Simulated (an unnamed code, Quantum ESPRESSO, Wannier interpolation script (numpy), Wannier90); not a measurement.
# Berry curvature and Hall response of FeCo, part 2 of 3

Aim: the intrinsic anomalous Hall and Nernst conductivities of FeCo, and how far they are converged.

Quantum ESPRESSO and Wannier90; PBE, plane waves, spinors with spin–orbit coupling; Wannier interpolation.

So far. Step 2 (The state with spin–orbit coupling): The run ends ferromagnetic, in the typed pattern.

### 7. Check of the interpolation

Level of this step: PBE plane-wave DFT on spinors with spin-orbit coupling, PseudoDojo norm-conserving fully relativistic potentials; Wannier interpolation (Wannier90).

Before any sum the model is held against the path.

The input, w.win:

```
(the same file with)
geninterp = true
```

Launch:

```sh
> OMP_NUM_THREADS=1 postw90.x w > geninterp.out
```

The program printed:

```text
[excerpt: banners, tables of k-points and intermediate centres left out]
                                    SYSTEM
                                    ------
                              Lattice Vectors (Ang)
                    a_1     2.857000   0.000000   0.000000
                    a_2     0.000000   2.857000   0.000000
                    a_3     0.000000   0.000000   2.857000
                   Unit Cell Volume:      23.32012  (Ang^3)
                        Reciprocal-Space Vectors (Ang^-1)
                    b_1     2.199225   0.000000   0.000000
                    b_2     0.000000   2.199225   0.000000
                    b_3     0.000000   0.000000   2.199225
 *----------------------------------------------------------------------------*
 |   Site       Fractional Coordinate          Cartesian Coordinate (Ang)     |
 +----------------------------------------------------------------------------+
 | fe   1   0.50000   0.50000   0.50000   |    1.42850   1.42850   1.42850    |
 | co   1   0.00000   0.00000   0.00000   |    0.00000   0.00000   0.00000    |
 *----------------------------------------------------------------------------*
 *-------------------------------- POSTW90 -----------------------------------*
 |  Number of Wannier Functions               :                36             |
 |  Number of electrons per state             :                 1             |
 |  Scissor shift applied to conduction bands :             0.000             |
 |  Number of valence bands                   :       not defined             |
 |  Fermi energy (eV)                         :             0.000             |
 |  Output verbosity (1=low, 5=high)          :                 1             |
 |  Timing Level (1=low, 5=high)              :                 1             |
[... cut ...]
 |  Global interpolation k-points defined     :                 F             |
 *----------------------------------------------------------------------------*
 *----------------------------------------------------------------------------*
 *------------------------Generic Band Interpolation--------------------------*
 |  Compute Properties at given k-points      :                 T             |
 |  Calculate band gradients                  :                 F             |
 |  Write data into a single file             :                 T             |
 *----------------------------------------------------------------------------*
 *---------------------------------- K-MESH ----------------------------------*
 +----------------------------------------------------------------------------+
 |                    Distance to Nearest-Neighbour Shells                    |
 |                    ------------------------------------                    |
 |          Shell             Distance (Ang^-1)          Multiplicity         |
 |          -----             -----------------          ------------         |
 +----------------------------------------------------------------------------+
 | The b-vectors are chosen automatically                                     |
 | The following shells are used:                       1                     |
 +----------------------------------------------------------------------------+
 |                        Shell   # Nearest-Neighbours                        |
 |                        -----   --------------------                        |
 |                          1               6                                 |
 +----------------------------------------------------------------------------+
 | Completeness relation is fully satisfied [Eq. (B1), PRB 56, 12847 (1997)]  |
 +----------------------------------------------------------------------------+
 |                  b_k Vectors (Ang^-1) and Weights (Ang^2)                  |
 |                  ----------------------------------------                  |
 |            No.         b_k(x)      b_k(y)      b_k(z)        w_b           |
 |            ---        --------------------------------     --------        |
 +----------------------------------------------------------------------------+
 |                           b_k Directions (Ang^-1)                          |
 |                           -----------------------                          |
 |            No.           x           y           z                         |
 |            ---        --------------------------------                     |
 +----------------------------------------------------------------------------+
 Reading restart information from file w.chk :
 written on   at 21:05:14 ... done
 *---------------------------------------------------------------------------*
 |                      Generic Band Interpolation routines                  |
 *---------------------------------------------------------------------------*
 |                                All done.                                  |
 *---------------------------------------------------------------------------*
 *===========================================================================*
 *===========================================================================*
 All done: postw90 exiting
```

Wannier model against the run's bands. Electronic bands along the path, in eV, zero at the Fermi level; # counts the bands kept:

```
point    #14    #15    #16    #17    #18    #19    #20    #21
    Γ  -1.12  -1.11  -1.06  -1.02   0.82   0.83   1.51   1.55
    X  -1.16  -1.14  -1.12  -0.99  -0.85  -0.38  -0.27  -0.27
    M  -0.83  -0.33  -0.33  -0.31  -0.31   0.50   0.56   0.84
    Γ  -1.12  -1.11  -1.06  -1.02   0.82   0.83   1.51   1.55
    R  -2.00  -1.97  -1.97   0.61   0.61   1.58   1.58   8.60
    X  -1.16  -1.14  -1.12  -0.99  -0.85  -0.38  -0.27  -0.27
```

The same for DFT:

```
point    #14    #15    #16    #17    #18    #19    #20    #21
    Γ  -1.12  -1.11  -1.06  -1.02   0.82   0.83   1.51   1.55
    X  -1.17  -1.14  -1.12  -1.00  -0.86  -0.38  -0.27  -0.26
    M  -0.83  -0.31  -0.31  -0.29  -0.29   0.50   0.56   0.84
    Γ  -1.12  -1.11  -1.06  -1.02   0.82   0.83   1.51   1.55
    R  -2.01  -1.98  -1.97   0.61   0.61   1.58   1.58   7.38
    X  -1.17  -1.14  -1.12  -1.00  -0.86  -0.38  -0.27  -0.26
```

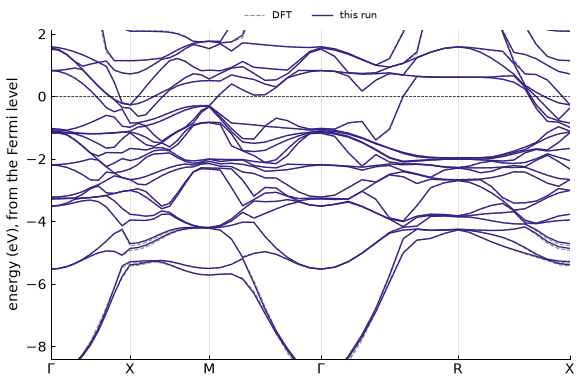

Electronic bands along the path; dashed: DFT.

Numbers from this step:

```
miss along the path near the Fermi energy, r.m.s.  : 0.0079 eV
miss along the path near the Fermi energy, largest : 0.0862 eV
```

### 8. Hall conductivity by postw90

postw90 sums the same curvature point by point at zero temperature, here on a coarse mesh as a check of size and sign.

The input, w.win:

```
(the same file with)
berry = true
berry_task = ahc
berry_kmesh = 15 15 15
berry_curv_adpt_kmesh = 3
berry_curv_adpt_kmesh_thresh = 200
fermi_energy_min = 17.4146
fermi_energy_max = 19.4146
fermi_energy_step = 0.1
```

Launch:

```sh
> OMP_NUM_THREADS=1 mpirun -n 2 postw90.x w > ahc.out
```

The program printed:

```text
[excerpt: banners, tables of k-points and intermediate centres left out]
                                    SYSTEM
                                    ------
                              Lattice Vectors (Ang)
                    a_1     2.857000   0.000000   0.000000
                    a_2     0.000000   2.857000   0.000000
                    a_3     0.000000   0.000000   2.857000
                   Unit Cell Volume:      23.32012  (Ang^3)
                        Reciprocal-Space Vectors (Ang^-1)
                    b_1     2.199225   0.000000   0.000000
                    b_2     0.000000   2.199225   0.000000
                    b_3     0.000000   0.000000   2.199225
 *----------------------------------------------------------------------------*
 |   Site       Fractional Coordinate          Cartesian Coordinate (Ang)     |
 +----------------------------------------------------------------------------+
 | fe   1   0.50000   0.50000   0.50000   |    1.42850   1.42850   1.42850    |
 | co   1   0.00000   0.00000   0.00000   |    0.00000   0.00000   0.00000    |
 *----------------------------------------------------------------------------*
 *-------------------------------- POSTW90 -----------------------------------*
 |  Number of Wannier Functions               :                36             |
 |  Number of electrons per state             :                 1             |
 |  Scissor shift applied to conduction bands :             0.000             |
 |  Number of valence bands                   :       not defined             |
 |  Fermi energy     :      21 steps from   17.415 to   19.415 eV             |
 |  Output verbosity (1=low, 5=high)          :                 1             |
 |  Timing Level (1=low, 5=high)              :                 1             |
[... cut ...]
 ==========    -0.0000     0.0000  -190.7738
 Fermi energy (ev):   18.4146
  Points triggering refinement:    0( 0.00%)
 AHC (S/cm)       x          y          z
 ==========     0.0000    -0.0000  -300.4333
 Fermi energy (ev):   18.5146
  Points triggering refinement:    0( 0.00%)
 AHC (S/cm)       x          y          z
 ==========    -0.0000     0.0000  -111.6870
 Fermi energy (ev):   18.6146
  Points triggering refinement:   16( 0.47%)
 AHC (S/cm)       x          y          z
 ==========    -0.0000    -0.0000    66.3845
 Fermi energy (ev):   18.7146
  Points triggering refinement:   16( 0.47%)
 AHC (S/cm)       x          y          z
 ==========    -0.0000    -0.0000   -33.2729
 Fermi energy (ev):   18.8146
  Points triggering refinement:    0( 0.00%)
 AHC (S/cm)       x          y          z
 ==========    -0.0000     0.0000 -1148.6227
 Fermi energy (ev):   18.9146
  Points triggering refinement:    0( 0.00%)
 AHC (S/cm)       x          y          z
 ==========    -0.0000     0.0000 -1096.6812
 Fermi energy (ev):   19.0146
  Points triggering refinement:    0( 0.00%)
 AHC (S/cm)       x          y          z
 ==========     0.0000     0.0000  -516.7969
 Fermi energy (ev):   19.1146
  Points triggering refinement:    0( 0.00%)
 AHC (S/cm)       x          y          z
 ==========     0.0000    -0.0000   -45.8774
 Fermi energy (ev):   19.2146
  Points triggering refinement:   16( 0.47%)
 AHC (S/cm)       x          y          z
 ==========    -0.0000    -0.0000   617.5738
 Fermi energy (ev):   19.3146
  Points triggering refinement:    0( 0.00%)
 AHC (S/cm)       x          y          z
 ==========    -0.0000     0.0000   418.2287
 Fermi energy (ev):   19.4146
  Points triggering refinement:    0( 0.00%)
 AHC (S/cm)       x          y          z
 ==========    -0.0000     0.0000   371.6184
 *===========================================================================*
 *===========================================================================*
 All done: postw90 exiting
```

T = 0 K, mesh [15, 15, 15]. Anomalous Hall conductivity, xy against shift of the Fermi energy, zero at the Fermi energy typed for the model:

```
shift of the Fermi energy (eV)  anomalous Hall conductivity, xy (S/cm)
                        -1.000                                    -151
                        -0.900                                    -484
                        -0.800                                    -448
                        -0.700                                    -168
                        -0.600                                    -124
                        -0.500                                    -131
                        -0.400                                   -60.9
                        -0.300                                    -100
                        -0.200                                    -112
                        -0.100                                    -191
                         0.000                                    -300
                         0.100                                    -112
                         0.200                                    66.4
                         0.300                                   -33.3
                         0.400                                   -1149
                         0.500                                   -1097
                         0.600                                    -517
                         0.700                                   -45.9
                         0.800                                     618
                         0.900                                     418
                         1.000                                     372
```

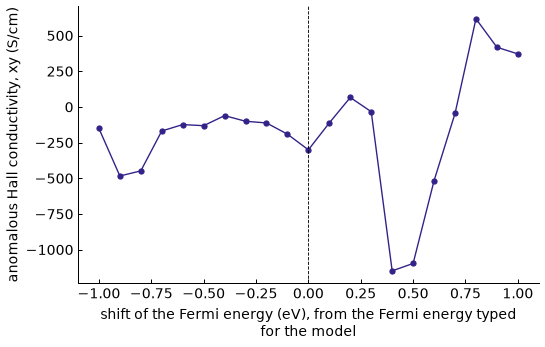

Anomalous Hall conductivity, xy against shift of the Fermi energy.

The scan is centred on the Fermi energy typed for the model. At zero temperature and on this coarse mesh it is a rough check: at zero shift it gives (0, 0, -300) S/cm, and the dense sum at 100 K, made further on, gives (0, 0, -246).

(Continued in part 3 of 3.)

[Logs and program files are shortened in this print: banners, set-up blocks, solver, clock and traceback lines can be left out without a mark of their own.]

[Logs are printed without paths, hosts, clocks, repeated set-up lines and the standing remarks that a program may print on its own settings, such as how far it seeks lower states.]

[Hosts, paths, dates, database ids (printed as entryN), source tags and the programs' standing remarks are cut or masked in the printed files.]

[Where a cell is said to come from a database of computed structures, the database is the Materials Project.]

[Lattice constants of own cells that a recipe calls measured were typed without a cited source.]

[This study's Quantum ESPRESSO runs used version 7.5.]
